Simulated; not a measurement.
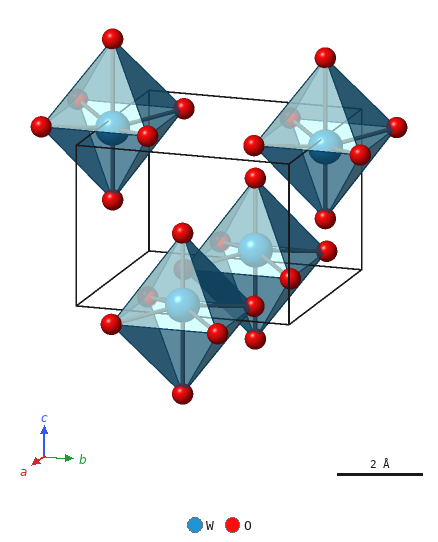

**Figure 1.** The input geometry (polyhedral view of the cell of the calculation, seen slightly off an axis; polyhedra are completed across the faces of the cell). An atom can appear more than once, as a periodic image.

# Run report: WO3, single-point calculation

WO3 (P4/nmm, 8 atoms in the cell), computed with DFT PBEsol, scalar-relativistic, plane waves, PAW, no spin polarisation.

The structure derives from an entry of the Crystallography Open Database. It belongs to a series of runs on one base structure; here: band edges and mean potential of the bulk.

### The input
```yaml
crystal:
  lattice:
    - [5.3146504695, 0.0, 0.0]
    - [0.0, 5.3146504695, 0.0]
    - [0.0, 0.0, 3.9329314575]
  atoms:
    - { symbol: W, position: [0.5, 0.0, 0.9355848676] }
    - { symbol: W, position: [0.0, 0.5, 0.0644151324] }
    - { symbol: O, position: [0.25, 0.75, 0.0] }
    - { symbol: O, position: [0.75, 0.75, 0.0] }
    - { symbol: O, position: [0.75, 0.25, 0.0] }
    - { symbol: O, position: [0.25, 0.25, 0.0] }
    - { symbol: O, position: [0.5, 0.0, 0.4894192494] }
    - { symbol: O, position: [0.0, 0.5, 0.5105807506] }
basis:
  ecutwfc: 420
kpoints:
  mp_grid: { grid: [8, 8, 10] }
  band_path: { path: [VBM, CBM], npoints: 2 }
hamiltonian:
  xc: pbesol
scf:
  occupations: { method: gaussian, width: 0.02 }
output:
  forces: true
  stress: true
  eigenvalues: true
  write_density: true
  write_potential: true
  elf: true
  volumetric_format: npy
```

Launch command:
```bash
dft run input.yaml --threads 4 --pin off --max-ram 9216MiB --backend cpu --events-out ev --progress --plain --runs-dir out
```

### Log
```
Engine: dft, x86_64-unknown-linux-gnu
Pseudopotentials: kind: paw
Pseudopotential: W, paw, valence charge 14, recommended cutoff 420 eV (normal), W.paw
Pseudopotential: O, paw, valence charge 6, recommended cutoff 420 eV (normal), O.paw
Functional definition: PBEsol
  exchange = pbesol_x
  correlation = pbesol_c
Crystal: 8 atoms, lattice volume = 111.088 Å³
Basis set: ecut = 420 eV, 2141 PW (Γ), exchange–correlation on 72×72×54 points (8 copies of the dense FFT grid, shifted against one another)
Bands: 40, of which v1, the nominal top of the filled ones, is band 32 counted from 1 (31 counted from 0)
Symmetry: 16 space group operations
Space group: P4/nmm (ITA 129), of the structure as read, at distance tolerance 4.8e-5 Å
k-points: 90 of 640
Non-local potential: W, projectors of the file, l = 0: 3, l = 1: 2, l = 2: 2, l = 3: 1
Non-local potential: O, projectors of the file, l = 0: 2, l = 1: 2, l = 2: 1
PAW form: soft (Blöchl's): semilocal exchange-correlation on the pseudo side does not see the compensation charge
PAW frozen core: W, regenerated for the run's functional, and the local potential with it (the file was generated under x = pbe(κ = 0.804, μ = 0.2195149727645171), c = pbe(β = 0.06672455060314922))
PAW frozen core: O, regenerated for the run's functional, and the local potential with it (the file was generated under x = pbe(κ = 0.804, μ = 0.2195149727645171), c = pbe(β = 0.06672455060314922))
PAW one-centre angular grid: W, 590 points (default); XC on 64 Gauss nodes
PAW one-centre angular grid: O, 110 points (default); XC on 64 Gauss nodes
Initial density: superposition of atomic densities (neutral atoms: chi_scale 0, normalization atom), corrected by the library's trained network
Initial wavefunctions: pseudopotential atomic-orbital guess
Functional: x = pbesol(κ = 0.804, μ = 0.12345679012345678), c = pbesol(β = 0.046)
SCF iter   1: F=—  HF=-23880.497938 eV  |F-HF|=—  |Δ(HF+E_count)|=         —  Δρ=1.73e-2  dr2=2.97e-1  ethr=1.77e-3  ⟨swp⟩=6.1  Hψ=14558  notcnv=0  defer=2
preconditioner: auto → Resta (q_TF=auto, 2.489 Å⁻¹)  ε∞=5.7  [insulator: Δε(μ)=0.309 eV  Ē_g=11.303 eV  σ=0.020 eV  W_gap=1.00  n_scr=30 (ndim 8)  ℏωp=24.4 eV  f_vac=0.198  D(μ)=0.00/eV (n_scr^D=0)  ε∞_Penn≈5.7]
SCF iter   2: F=—  HF=-23880.441733 eV  |F-HF|=—  |Δ(HF+E_count)|=   5.62e-2  Δρ=5.88e-3  dr2=3.53e-2  ethr=4.63e-4  ⟨swp⟩=2.0  Hψ=6444  notcnv=0  defer=171
SCF iter   3: F=—  HF=-23880.435026 eV  |F-HF|=—  |Δ(HF+E_count)|=   6.71e-3  Δρ=1.52e-3  dr2=1.45e-3  ethr=5.51e-5  ⟨swp⟩=2.0  Hψ=5598  notcnv=0  defer=171
SCF iter   4: F=—  HF=-23880.435257 eV  |F-HF|=—  |Δ(HF+E_count)|=   2.32e-4  Δρ=7.08e-4  dr2=5.13e-4  ethr=2.26e-6  ⟨swp⟩=2.0  Hψ=6834  notcnv=0  defer=171
SCF iter   5: F=—  HF=-23880.435169 eV  |F-HF|=—  |Δ(HF+E_count)|=   8.87e-5  Δρ=1.65e-4  dr2=2.28e-5  ethr=8.02e-7  ⟨swp⟩=2.0  Hψ=5111  notcnv=0  defer=171
SCF iter   6: F=—  HF=-23880.434599 eV  |F-HF|=—  |Δ(HF+E_count)|=   5.70e-4  Δρ=5.47e-5  dr2=4.90e-6  ethr=3.56e-8  ⟨swp⟩=2.0  Hψ=6009  notcnv=0  defer=171
SCF iter   7: F=—  HF=-23880.434598 eV  |F-HF|=—  |Δ(HF+E_count)|=   5.21e-7  Δρ=1.73e-5  dr2=5.21e-7  ethr=7.65e-9  ⟨swp⟩=2.1  Hψ=3990  notcnv=0  defer=171
SCF iter   8: F=-23880.434599 eV  HF=-23880.434599 eV  |F-HF|=4.49e-8  |Δ(HF+E_count)|=   4.20e-7  Δρ=3.29e-6  dr2=2.20e-8  ethr=1.56e-10  ⟨swp⟩=15.1  Hψ=25824  notcnv=0
SCF 1 converged in 8 iterations: F = -23880.434599 eV  dr2 = 2.20e-8
  greatest PAW one-centre occupation: 1.000 electrons in one spin orbital (limit 2), on the W atom at site 1 (counted from 0), in its partial waves of l = 0
```

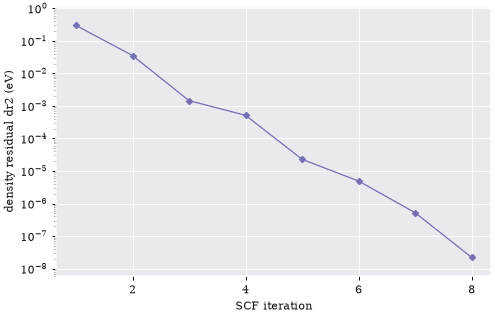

**Figure 2.** Convergence of the self-consistent field: density residual dr2 against the SCF iteration. The residual falls at every step.

```
NSCF: frozen V_eff on 40 k-points
NSCF: frozen V_eff on 40 k-points
NSCF: frozen V_eff on 40 k-points
NSCF: frozen V_eff on 40 k-points
NSCF: frozen V_eff on 11 k-points
NSCF: frozen V_eff on 10 k-points
NSCF: frozen V_eff on 10 k-points
NSCF: frozen V_eff on 10 k-points
NSCF: frozen V_eff on 10 k-points
NSCF: frozen V_eff on 5 k-points
NSCF: frozen V_eff on 3 k-points
SCF converged after 8 iterations
Free energy (F): -23880.434599 eV
Harris-Foulkes:  -23880.434599 eV  (|F-HF|=4.49e-8)
Internal energy: -23880.434599 eV  (E = F + TS)
E sigma→0 (E₀):  -23880.434599 eV
Fermi energy:    6.285245 eV
--- Per-component energies (eV) ---
  E_band       = -709.722947
  E_kinetic    = 1937.363501
  E_local      = -5460.412985  (includes V_loc(G=0)·N_el)
  E_nonlocal   = 290.397573
  E_hartree    = 2008.161840
  E_xc         = -960.080964
  E_vxc        = -1027.873103  (∫ρ·V_xc dr)
  E_paw        = -17784.207453  (= ΣΔE_a)
  E_vpaw       = -465.540420  (= ΣTr[D̂ρ^β])
  E_aug_tail   = 0.014764  (compensation charges beyond the density's cutoff)
  E_ewald      = -3912.326186
  E_core_change = 0.655312  (= ΣΔE_core)
  E_smearing   = -0.000000  (= −TS)
  E_closure    = -0.000000  (closes the sum)
  Σ components = -23880.434599   (vs F -23880.434599, Δ=0.00e0)
--- Forces (eV/Å), atoms counted from 1 ---
  atom   1  W     -0.00000000     0.00000000     0.00005590
  atom   2  W      0.00000000     0.00000000    -0.00005590
  atom   3  O      0.00000000    -0.00000000    -0.00000000
  atom   4  O     -0.00000000    -0.00000000     0.00000000
  atom   5  O      0.00000000    -0.00000000     0.00000000
  atom   6  O     -0.00000000    -0.00000000    -0.00000000
  atom   7  O     -0.00000000     0.00000000     0.00002146
  atom   8  O      0.00000000     0.00000000    -0.00002146
  max |Σ_I F_I| component: 3.39e-21 eV/Å
--- Stress (GPa, compression-positive) ---
        0.000584      -0.000000      -0.000000
       -0.000000       0.000584       0.000000
       -0.000000       0.000000      -0.007348
  P = ⅓ Tr σ = -0.0021 GPa (-0.021 kbar)
--- Band table (eV; the first three rows and the last of 90) ---
  k-point 0: bands = ["-68.6510", "-68.6505", "-33.0083", "-33.0035", "-32.9738", "-32.9738", "-32.9011", "-32.9011", "-12.4462", "-11.6701", "-11.6166", "-11.4710", "-10.3952", "-10.3952", "-1.2009", "-0.9007", "0.3217", "1.9216", "1.9216", "2.7149", "3.0587", "3.0587", "3.2968", "3.2968", "3.4674", "4.4109", "4.4109", "4.5311", "4.7669", "4.8523", "4.8523", "5.9933", "6.5695", "7.4527", "7.4527", "10.8961", "10.8961", "10.9246", "11.4357", "11.5601"]
  k-point 1: bands = ["-68.6510", "-68.6505", "-33.0129", "-33.0081", "-32.9735", "-32.9735", "-32.9009", "-32.9009", "-12.4100", "-11.6151", "-11.5783", "-11.4142", "-10.3934", "-10.3934", "-1.2006", "-0.9005", "0.3295", "1.6715", "1.6715", "2.3527", "3.0134", "3.0151", "3.0151", "3.3938", "3.3938", "4.3388", "4.4812", "4.4812", "4.7434", "4.8511", "4.8511", "5.9941", "6.5712", "7.7229", "7.7229", "10.9373", "10.9373", "11.4141", "11.4352", "11.5600"]
  k-point 2: bands = ["-68.6509", "-68.6505", "-33.0250", "-33.0199", "-32.9729", "-32.9729", "-32.9003", "-32.9003", "-12.3289", "-11.6110", "-11.3274", "-11.2392", "-10.3885", "-10.3885", "-1.1998", "-0.9007", "0.3500", "1.2108", "1.2108", "1.4361", "1.9202", "2.9051", "2.9051", "3.3518", "3.3518", "4.0593", "4.6852", "4.8064", "4.8064", "4.8763", "4.8763", "5.9963", "6.5756", "8.3641", "8.3641", "11.0671", "11.0671", "11.4337", "11.5596", "12.3120"]
  k-point 89: bands = ["-68.6506", "-68.6506", "-33.0535", "-33.0535", "-32.9755", "-32.9755", "-32.8948", "-32.8948", "-11.8710", "-11.8710", "-10.5798", "-10.5798", "-10.4171", "-10.4171", "-1.0782", "-1.0782", "-0.5897", "-0.5897", "0.3765", "0.3765", "2.3851", "2.3851", "2.4980", "2.4980", "3.6285", "3.6285", "3.9771", "3.9771", "4.1462", "4.1462", "5.6922", "5.6922", "9.8882", "9.8882", "10.0744", "10.0744", "11.6068", "11.6068", "12.8534", "12.8534"]
```

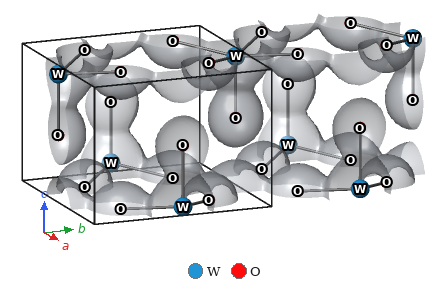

**Figure 3.** Isosurface of the valence electron density at 0.8 e/Å³ (grey), seen slightly off an axis. Sticks mark near contacts. The outline is the cell set on symmetry axes. At this value the density is joined into sheets; it holds about 75 % of the electrons treated as valence (semicore included). On the grid the lowest density along these lines, outside the cores, is 1.6 e/Å³ (W–O, 1.75 Å) and 1.1 e/Å³ (W–O, 1.90 Å). In a PAW calculation such maps are meaningful between the atoms, not at the nuclei.

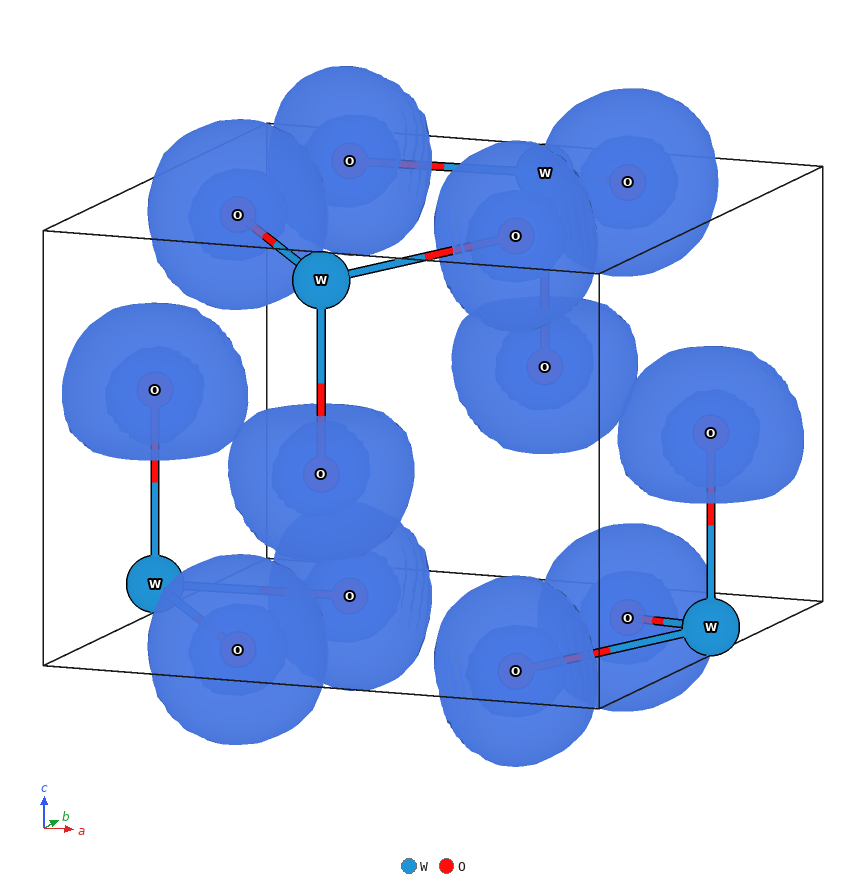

**Figure 4.** Isosurface of the ELF at 0.75 (blue), seen slightly off an axis. Core shells and regions of very low density are left out. Sticks mark near contacts. The outline is the cell set on symmetry axes. Along the contacts the grid gives the following. W–O (1.75 Å): the ELF peaks at about 0.75 in the valence shell of O, 0.5 Å from its nucleus, and drops to about 0.30 between the two atoms. W–O (1.90 Å): the ELF peaks at about 0.80 in the valence shell of O, 0.6 Å from its nucleus, and drops to about 0.25 between the two atoms.

### Results in brief

```json
{"quantity": "outcome", "value": "converged"}
{"quantity": "space group (tolerance 0.01 Å)", "value": "P4/nmm (129)"}
{"quantity": "electrons treated", "value": "64"}
{"quantity": "free energy", "value": "−23880.4346 eV"}
{"quantity": "Fermi energy", "value": "6.285 eV"}
{"quantity": "gap on the k-point mesh", "value": "0.57 eV"}
{"quantity": "gap on the band path", "value": "0.57 eV"}
{"quantity": "pressure", "value": "0.00 GPa"}
{"quantity": "largest force (length of the vector)", "value": "under 0.001 eV/Å"}
{"quantity": "hardware", "value": "4 threads of Intel Xeon @ 2.50GHz (Skylake/Cascade Lake), 189 GiB of memory available, shared host"}
{"quantity": "wall time", "value": "25 s (CPU time 91 s)"}
{"quantity": "peak memory", "value": "0.63 GiB"}
```

Spin–orbit coupling is left out, which matters for W.
